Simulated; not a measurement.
# Ag_Ca (−1) in a 54-atom cell of CaO (Fm-3m), part 2 of 2

One charge state (−1) of a substitutional impurity in CaO (Fm-3m), run in a cell of 54 host atoms with 1 Ca taken out and 1 Ag put in.

Plane-wave PAW DFT, r2SCAN; relaxation and single points of a defect supercell at fixed charge in a uniform background.

So far: Starting point; Relaxation, r2SCAN.

## 3. Levels and charges at this geometry

Level of this step: plane-wave PAW DFT, r2SCAN; single point of a charged defect supercell on the structure relaxed with r2SCAN; PAW set soft_1.

The relaxed structure is kept and the sampling changed to a 2×2×2 shifted mesh. This run also reports how far each state near the gap is spread.

The sampling is now a 2×2×2 shifted mesh.

qm1.point/input.yaml

```yaml
crystal:
  checkpoint: "../qm1.relax.run"
  host: checkpoint
total_charge: -1
basis:
  ecutwfc: 500
  xc_grid: 2
hamiltonian:
  xc: r2scan
  pseudopotentials: { kind: paw, paw: { folder: soft_1 } }
kpoints:
  mp_grid: { grid: [2, 2, 2], shift: [0.5, 0.5, 0.5] }
scf:
  occupations: { method: fermi_dirac, width: 0.01 }
  max_iter: 80
output:
  forces: true
  eigenvalues: true
  charged_corrections:
    epsilon: 3.85
    static_epsilon: 16.67
    defect_position: [0.666667, 0.666667, 0.333333]
  eigenstates: { localisation: true }
  populations: true
  band_densities: [{ bands: [v1, v1] }, { bands: [c1, c1] }]
  write_density: true
  write_potential: true
  volumetric_format: npy
  elf: true
checkpoint:
  read: "../qm1.relax.run"
  write: "../qm1.point.run"
  compress: false
  write_wavefunctions: false
  write_every: 100000
```

Started as:

```console
dft run input.yaml --threads 4 --pin off --max-ram 15073MiB --backend cpu --events-out ev --progress --plain --runs-dir out
```

Numbers of over 12 decimals in the logs are rounded to 6 here.

The log of the run:

```text
[...]
crystal.checkpoint: the structure is that of <dir>, a `relax` run, at its step 5: its result, under r2scan at a charge of -1 e; 54 atoms read, 0 with a starting moment; crystal.structure_sha256 for this input is
[...]
Crystal: 54 atoms, lattice volume = 744.345 Å³
Basis set: ecut = 500 eV, 18883 PW (Γ), exchange–correlation on 150×150×150 points (8 copies of the dense FFT grid, shifted against one another)
Bands: 275, of which v1, the nominal top of the filled ones, is band 221 counted from 1 (220 counted from 0)
Symmetry: 1 space group operations
[...]
k-points: 4 of 8 (time reversal used)
[...]
SCF iter   6: F=-70407.967179 eV  HF=-70407.967179 eV  |F-HF|=9.87e-9  |Δ(HF+E_count)|=   6.37e-8  Δρ=1.96e-6  dr2=2.27e-8  dr2_τ=3.67e-9  ethr=2.26e-11  ⟨swp⟩=20.5  Hψ=8653  notcnv=0
SCF 1 converged in 6 iterations: F = -70407.967179 eV  dr2 = 2.27e-8
[...]
SCF converged after 6 iterations
Free energy (F): -70407.967179 eV
[...]
Internal energy: -70407.967179 eV  (E = F + TS)
E sigma→0 (E₀):  -70407.967179 eV
Fermi energy:    10.239683 eV
[...]
--- Forces (eV/Å), atoms counted from 1 ---
  atom   1  Ca     0.00716099     0.00601583     0.00615320
  atom   2  O      0.00212906     0.00140688    -0.00110950
  [... 10 atoms left out ...]
  atom  13  Ca    -0.00144196     0.00269726     0.00149397
  [... 14 atoms left out ...]
  atom  28  O      0.00051916     0.00295506     0.00112065
  [... 3 atoms left out ...]
  atom  32  O      0.00530915     0.00322014     0.00135518
  [... 1 atom left out ...]
  atom  34  O     -0.00267053    -0.00442874    -0.00023606
  [... 2 atoms left out ...]
  atom  37  Ca     0.00381186    -0.00135393     0.00327187
  [... 6 atoms left out ...]
  atom  44  O      0.00278356     0.00331824     0.00030646
  [... 1 atom left out ...]
  atom  46  O     -0.00616188    -0.00170075    -0.00232741
  [... 2 atoms left out ...]
  atom  49  Ca    -0.00443478    -0.00458333    -0.00409637
  atom  50  O     -0.00074195    -0.00097263    -0.00325969
  atom  51  Ag     0.00205776    -0.00079673     0.00122832
  [... 3 atoms left out ...]
  max |Σ_I F_I| component: 5.07e-2 eV/Å
--- Charged-cell corrections in eV (Makov–Payne, q = -1.000 e, ε = 3.850 of the electrons, 16.670 with the ions) ---
[...]
E_corr1          = +0.595995  (monopole, q²α_M/2εL)
  F Makov-Payne    = n/a  (the rows are of the electrons' constant alone; dft place-levels tells what screens the charge)
[...]
--- Band table (eV) ---
[...]
[... further k-points left out ...]
--- Löwdin populations: 54 sites ---
  site symbol       q [e]
     0     Ca      8.3367
     1      O      7.3705
  [... 10 atoms left out ...]
    12     Ca      8.3375
  [... 14 atoms left out ...]
    27      O      7.3394
  [... 3 atoms left out ...]
    31      O      7.3394
  [... 1 atom left out ...]
    33      O      7.3394
  [... 2 atoms left out ...]
    36     Ca      8.3376
  [... 6 atoms left out ...]
    43      O      7.3393
  [... 1 atom left out ...]
    45      O      7.3394
  [... 2 atoms left out ...]
    48     Ca      8.3375
    49      O      7.3394
    50     Ag     18.4580
  [... 3 atoms left out ...]
  spilling = 0.017917 (of n_electrons = 442.000000)
--- Band densities, each state counted as filled ---
  window                                       electrons  max residual (eV)  cut levels
  bands: [v1, v1]                               2.000000             2.8e-9           1
  bands: [c1, c1]                               2.000000             1.4e-4           0
```

Run time: 39 s. Hardware: 4 threads of Intel Xeon 6975P-C (Granite Rapids), shared host; peak memory 4.9 GiB.

Under r2SCAN at a 2×2×2 shifted mesh the largest force component on this structure is 0.01 eV/Å.

States next to the filling edge at the first k-point, on the run's own zero (eigenstates.tsv). The participation number counts the atoms that a state is spread over, of 54; bands count from 0.

| spin | band | energy (eV) | occupation | participation | largest share on | share |
| --- | --- | --- | --- | --- | --- | --- |
| both | 215 | 7.255 | 2.00 | 16.2 | Ag51 | 0.16 |
| both | 216 | 7.295 | 2.00 | 26.5 | Ag51 | 0.08 |
| both | 217 | 7.402 | 2.00 | 30.1 | O28 | 0.04 |
| both | 218 | 7.402 | 2.00 | 30.1 | O48 | 0.04 |
| both | 219 | 8.386 | 2.00 | 4.3 | Ag51 | 0.42 |
| both | 220 | 8.386 | 2.00 | 4.3 | Ag51 | 0.42 |
| both | 221 | 12.266 | 0.00 | 43.0 | Ca5 | 0.04 |
| both | 222 | 12.310 | 0.00 | 42.8 | Ca5 | 0.03 |
| both | 223 | 12.310 | 0.00 | 42.8 | Ca5 | 0.03 |
| both | 224 | 12.530 | 0.00 | 11.6 | Ag51 | 0.25 |
| both | 225 | 12.804 | 0.00 | 41.7 | Ca29 | 0.04 |

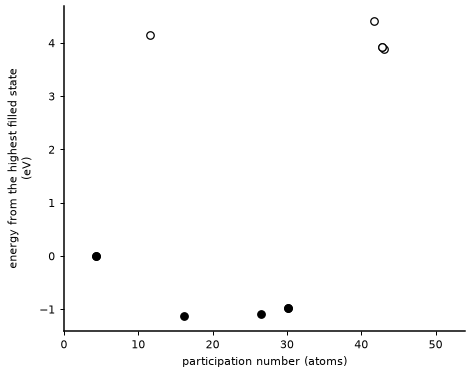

States next to the filling edge at the first k-point: energy against spread. Filled marks are occupied, open marks empty.

Under r2SCAN at the first k-point of a 2×2×2 shifted mesh, the highest filled state is spread over 4 of 54 atoms, and the lowest empty one, 3.88 eV above it, is spread over 43 of 54 atoms.

Löwdin populations of the atoms near the centre, and their excess over far atoms of the same element, which can also hold differences between inequivalent host sites (the log counts sites from 0):

| atom | distance from the centre (Å) | electrons | excess |
| --- | --- | --- | --- |
| Ag51 | 0.01 | 18.458 | - |
| O32 | 2.53 | 7.339 | -0.032 |
| O44 | 2.53 | 7.339 | -0.032 |
| O50 | 2.53 | 7.339 | -0.032 |
| O28 | 2.54 | 7.339 | -0.032 |
| O34 | 2.54 | 7.339 | -0.032 |
| O46 | 2.54 | 7.339 | -0.032 |
| Ca49 | 3.34 | 8.338 | 0.000 |

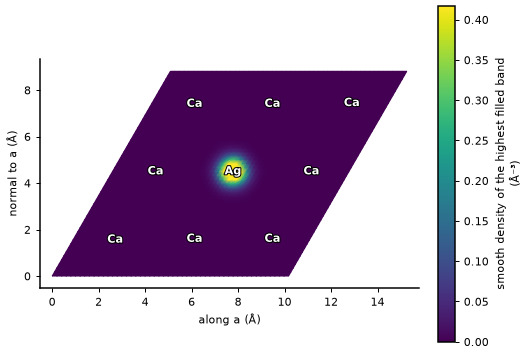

Smooth density of the highest filled band in the ac plane at fractional y = 0.667, through the centre, with atoms of Ca and Ag within 0.45 Å of it.

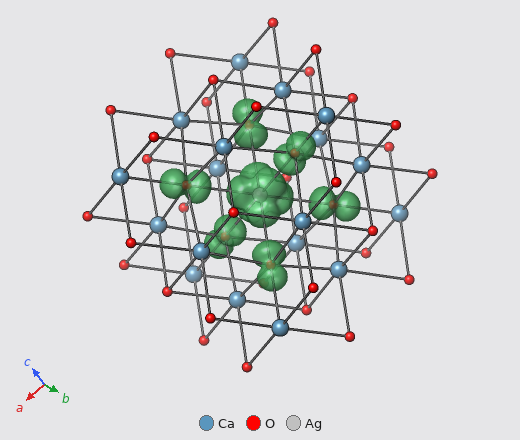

Surface of smooth density of the highest filled band = 0.044 Å⁻³, which holds about 70 % of the integral of its size. Atoms within 5.5 Å of the centre are drawn.

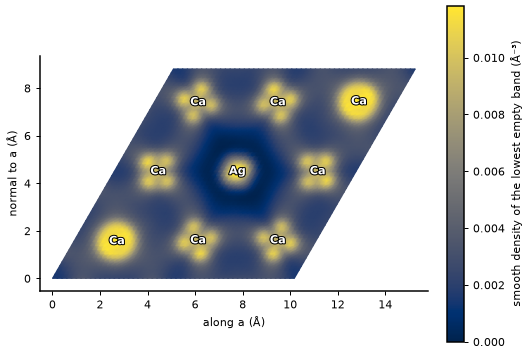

Smooth density of the lowest empty band in the ac plane at fractional y = 0.667, through the centre, with atoms of Ca and Ag within 0.45 Å of it.

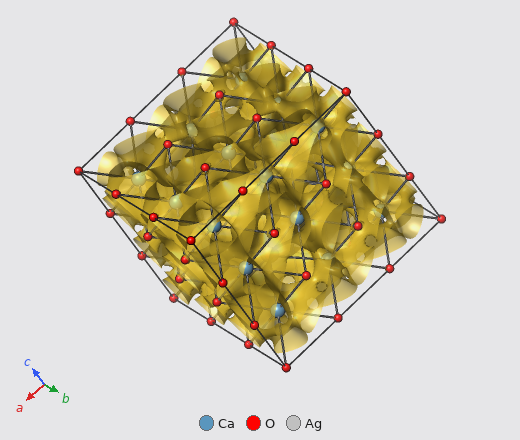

Surface of smooth density of the lowest empty band = 0.0026 Å⁻³, which holds about 70 % of the integral of its size. Bonds to atoms that aren't drawn are left out.

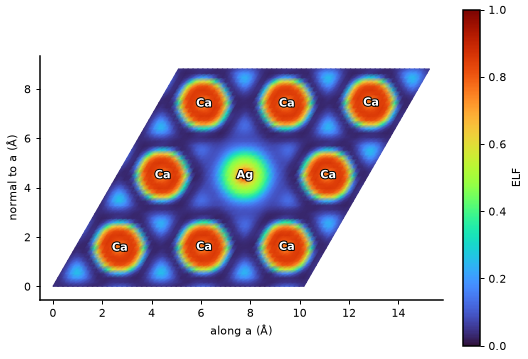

ELF in the ac plane at fractional y = 0.667, through the centre, with atoms of Ca and Ag within 0.45 Å of it. It is the smooth field of the valence electrons, not physical close to the nuclei.

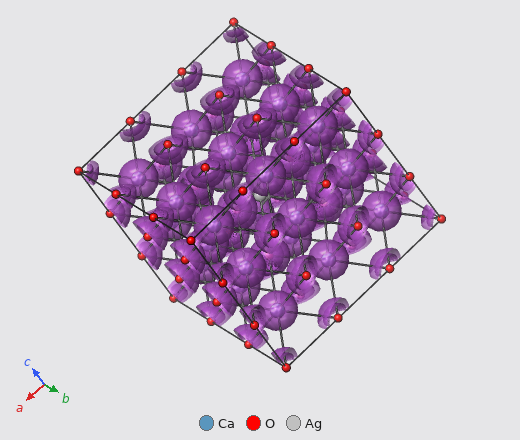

Surface of ELF = 0.81. Bonds to atoms that aren't drawn are left out.

From the caveats of place-levels on the r2SCAN run of this state at a 2×2×2 shifted mesh, each cut to its opening words:

- charge −1: it parts from the run at its places by a charge that spreads by about 1.6 Å along one vector (1.4 Å or more is wide), by its potential at epsilon 3.85, taken [...]
- charge −1: its alignment with the host at atomic sites is doubtful: the cell is too small to show whether the defect's potential has decayed: take a larger one

## 4. What came out

```json
{
  "charge": "−1",
  "total moment": "none, the run has no spin polarisation",
  "energy gained in the first finished relaxation of this state as set up": "1.37 eV, from the randomly displaced start",
  "largest displacement from the ideal sites": "0.13 Å",
  "neighbours of Ag51": "O 2.53, O 2.53, O 2.53, O 2.53, O 2.53, O 2.53 Å",
  "move of Ag51 off its site": "0.00 Å",
  "highest filled state at the first k-point": "spread over 4 of 54 atoms",
  "lowest empty state at the first k-point": "3.88 eV above it, spread over 43 of 54 atoms"
}
```

**Reading.** At charge −1 the cell relaxes by 1.37 eV from its start (a figure that depends in part on that start) in its first finished relaxation; after the last one (r2SCAN) atoms stand up to 0.13 Å from the ideal sites; at the first k-point the highest filled state is spread over 4 of 54 atoms and the lowest empty one lies 3.88 eV above it. place-levels (r2SCAN) holds charge −1 at 0 μB, and puts (0/−1) at 1.00 eV above the valence top, with a gap of 4.20 eV. The energy fell by 1.370 eV from the randomly displaced start; against the sites as typed, O44 ends farthest off, by 0.13 Å, once the mean shift is taken out. Against a neutral run at the same places, place-levels reads the difference in charge as wide (1.63 Å where it is widest against the cell, wide from 1.44 Å); the carrier so read can be that of either run. Keep in mind: r2SCAN makes the gap too small and tends to spread out bound carriers; spin–orbit coupling, which can matter with heavy atoms, is left out.

[Logs are printed without paths, hosts, clocks, repeated set-up lines and the standing remarks that a program may print on its own settings, such as how far it seeks lower states.]

[Hosts, paths, dates, database ids (printed as entryN), source tags and the programs' standing remarks are cut or masked in the printed files.]

[A defect's name tells the site on which it was built; relaxed atoms can leave that site.]

[For some hosts the program warned that the k-mesh of the response run may be too coarse for force constants and the static dielectric constant; such warnings are not shown here.]
